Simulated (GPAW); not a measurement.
# LiF (Griceite): accuracy against cost in an optics calculation

Aim: the local-field cutoff that the static response and the spectrum of LiF (Griceite) need.

Calculated with GPAW 26.7.0; DFT, PBE, plane-wave PAW (GPAW data sets), scalar-relativistic, RPA, optical limit.

### 1. The starting structure

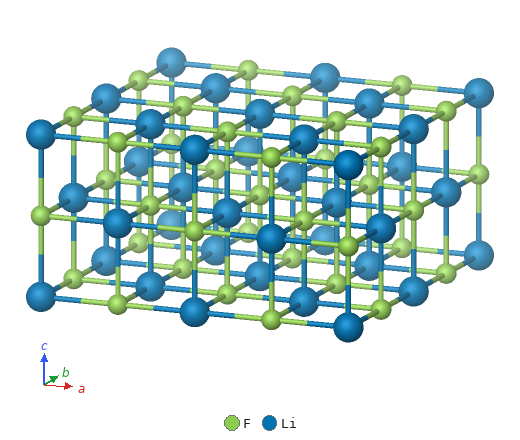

The starting structure, seen slightly off an axis (fluorine green, lithium blue). 2×2×1 cells are drawn. This picture shows the conventional cell, with its axes. Some periodic images of atoms are drawn too.

Coordinates:

```xyz
2
Lattice="0.0000 2.0140 2.0140 2.0140 0.0000 2.0140 2.0140 2.0140 0.0000" Properties=species:S:1:pos:R:3 pbc="T T T"
F     2.0140    2.0140    2.0140
Li    0.0000    0.0000    0.0000
```

### 2. Spectrum

Local fields come from the short-wavelength part of the response; the cutoff sets how many plane waves describe it.

Contents of df.py:

```python
from gpaw.response.df import DielectricFunction

df = DielectricFunction('full.gpw', frequencies={'type': 'nonlinear', 'domega0': 0.03, 'omega2': 8},
                        ecut=20,
                        eta=0.12,
                        nbands=17,
                        txt='df.txt')
for direction in ['x']:
    df.get_dielectric_function(xc='RPA', direction=direction, filename=f'df_{direction}.csv')
```

Run with:

```bash
> OMP_NUM_THREADS=1 python df.py
```

Numbers of over 12 decimals in the logs are rounded to 6 here.

The program printed:

```text
Using integrator: PointIntegrator
NonLinearFrequencyDescriptor(from 0.000 to 72.254 eV, 509 points)
Nonperiodic BCs:  [False False False]
Using integrator: PointIntegrator
NonLinearFrequencyDescriptor(from 0.000 to 72.254 eV, 509 points)
Nonperiodic BCs:  [False False False]

Calculating chi0 body with:
    Ground state adapter containing:
    Number of spins: 1
    Number of kpoints: 4913
    Number of irreducible kpoints: 165
    Number of completely occupied states: 4
    Number of partially occupied states: 4

    Linear response parametrization:
    q_c: [0.0, 0.0, 0.0]
[...]
Calculating chi0 optical extensions with:
    Ground state adapter containing:
    Number of spins: 1
    Number of kpoints: 4913
    Number of irreducible kpoints: 165
    Number of completely occupied states: 4
    Number of partially occupied states: 4

    Linear response parametrization:
    Number of frequency points: 509
    Planewave cutoff: 20.0
    Number of bands: 17
    Number of planewaves: 1
    Broadening (eta): 0.12
Integrating chi0 head and wings.

Symmetries of q_c:
    Direct symmetries (Uq -> q): 48
    Indirect symmetries (TUq -> q): 0
In total 48 allowed symmetries.

165 groups of equivalent kpoints. 96.641563% reduction.

Integral kind: spectral function wings
```

Run time: 4.9 s. Hardware: 1 thread of Arm Neoverse V1, shared host; peak memory 0.17 GiB.

Values under the direct gap are tails of Lorentzian lines. Im ε, E ∥ x against photon energy; read off at these points:

| photon energy (eV) | Im ε, E ∥ x |
| --- | --- |
| 0.00 | 0 |
| 0.50 | 5.4e-4 |
| 1.00 | 0.00109 |
| 1.50 | 0.00167 |
| 2.00 | 0.00227 |
| 2.50 | 0.00293 |
| 3.00 | 0.00365 |
| 3.50 | 0.00445 |
| 4.00 | 0.00537 |
| 4.50 | 0.00644 |
| 5.00 | 0.00772 |
| 5.50 | 0.00929 |
| 6.00 | 0.0113 |
| 6.50 | 0.0139 |
| 7.00 | 0.0175 |
| 7.50 | 0.0229 |
| 8.00 | 0.0318 |
| 8.50 | 0.0506 |
| 9.00 | 0.143 |
| 9.50 | 0.538 |
| 10.00 | 0.777 |
| 10.50 | 1.19 |
| 11.00 | 2.29 |
| 11.10 | 2.55 |
| 11.50 | 2.44 |
| 12.00 | 2.10 |
| 12.50 | 1.82 |
| 13.00 | 1.37 |
| 13.50 | 1.26 |

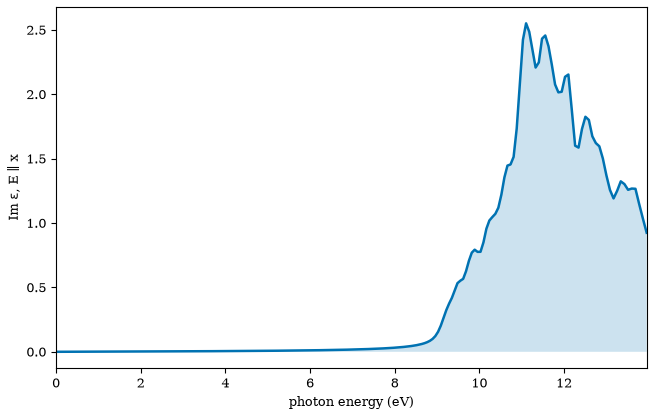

Im ε, E ∥ x against photon energy.

The Im ε, E ∥ x has its highest peak at 11.1 eV. 

### 3. Local-field cutoff

This series holds local fields. The dielectric matrix grows with this cutoff, and its cost grows faster.

df.py: that of step 2 with these lines changed.

```diff
@@ -3,3 +3,3 @@
 df = DielectricFunction('full.gpw', frequencies={'type': 'nonlinear', 'domega0': 0.03, 'omega2': 8},
-                        ecut=20,
+                        ecut=35,
                         eta=0.12,
```

The other runs of the series differ from it in this setting alone.

| local-field cutoff | electronic dielectric constant ε∞, mean over x, y and z (by symmetry where fewer were run) | against the last (%) | main peak (eV) | curve against the last (%) | time | memory (GiB) |
| --- | --- | --- | --- | --- | --- | --- |
| 20 eV | 2.003 | +4.79 | 11.11 | 14.5 | 4.9 s | 0.17 |
| 35 eV | 1.941 | +1.55 | 11.11 | 15.0 | 5 s | 0.17 |
| 50 eV | 1.93 | +0.97 | 11.11 | 15.8 | 5 s | 0.18 |
| 90 eV | 1.928 | +0.86 | 11.13 | 11.8 | 5.1 s | 0.19 |
| 110 eV | 1.921 | +0.49 | 11.57 | 6.0 | 5.7 s | 0.23 |
| 140 eV | 1.919 | +0.38 | 11.58 | 4.3 | 6 s | 0.25 |
| 180 eV | 1.915 | +0.18 | 11.59 | 2.0 | 7.2 s | 0.35 |
| 230 eV | 1.911 | +0.00 | 11.60 | 0.0 | 10 s | 0.6 |

The curve's departure is the area between Im ε of a run and of the last, over the area under the last, as far as both reach. Times are for 1 thread of Arm Neoverse V1, shared host.

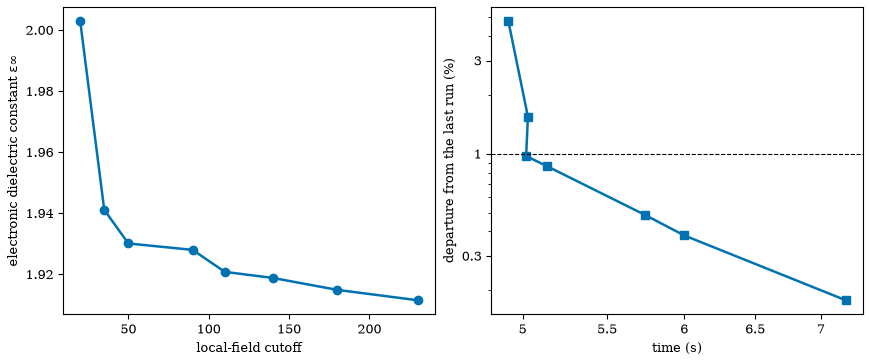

The result against the local-field cutoff, and its departure from the last run against time; the dashed line marks 1 %.

The Im ε has structure finer than the step of the table below, so its rows give means over 1 eV, whole bins alone (the curve runs from 0 to 14.0 eV). Peaks (eV: height): 20 eV 11.1: 2.55; 110 eV 11.6: 2.30; 230 eV 11.6: 2.18, 12.6: 1.90.

The runs together. The Im ε by photon energy; means over each step:

| photon energy (eV) | 20 eV | 110 eV | 230 eV |
| --- | --- | --- | --- |
| 1 | 0.00110 | 9.9e-4 | 9.6e-4 |
| 2 | 0.00228 | 0.00206 | 0.00200 |
| 3 | 0.00366 | 0.00330 | 0.00320 |
| 4 | 0.00539 | 0.00487 | 0.00471 |
| 5 | 0.00777 | 0.00700 | 0.00675 |
| 6 | 0.0114 | 0.0102 | 0.00982 |
| 7 | 0.0178 | 0.0159 | 0.0152 |
| 8 | 0.0334 | 0.0295 | 0.0277 |
| 9 | 0.211 | 0.179 | 0.161 |
| 10 | 0.836 | 0.702 | 0.622 |
| 11 | 1.98 | 1.72 | 1.56 |
| 12 | 2.02 | 1.99 | 1.96 |
| 13 | 1.45 | 1.51 | 1.57 |

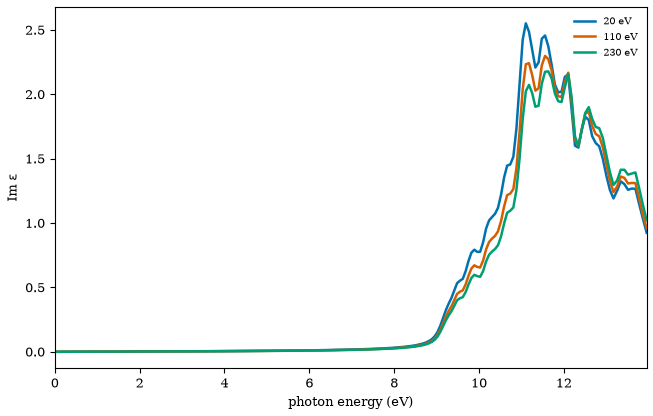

Im ε against photon energy.

From 50 eV on, the result stays within 1 % of the last run, at 50 % of its time. The whole curve is within 5 % from 140 eV on. The first run holds no local fields at all, since the cutoff lies under the shortest reciprocal vector.

### 4. Summary of results

```yaml
local_field_cutoff: 50 eV (1.930, 5 s)
```

In words: Settings that hold the static response within 1 %: local-field cutoff: 50 eV. The cheapest run is off by 4.8 %. For the whole curve within 5 %: local-field cutoff: 140 eV. The other settings weren't varied here. Convergence concerns the numerics only. Excitons and phonon-assisted transitions are missing; PBE gaps are as a rule too small, which pulls the onset down and ε∞ up. The sum runs over mesh points, so small or evenly spaced maxima can still be ripples of the mesh. The local-field cutoff is low, so local fields may not be converged. In this version of GPAW the matrix elements of the optical limit are incomplete, which can lower ε − 1 by up to a tenth where first-row anions or d states rule, and shift it by more in d metals.

[Machine, clock and banner lines and Python warnings are left out of the logs.]

[Logs are printed without paths, hosts, clocks, repeated set-up lines and the standing remarks that a program may print on its own settings, such as how far it seeks lower states.]

[Hosts, paths, dates, database ids (printed as entryN), source tags and the programs' standing remarks are cut or masked in the printed files.]
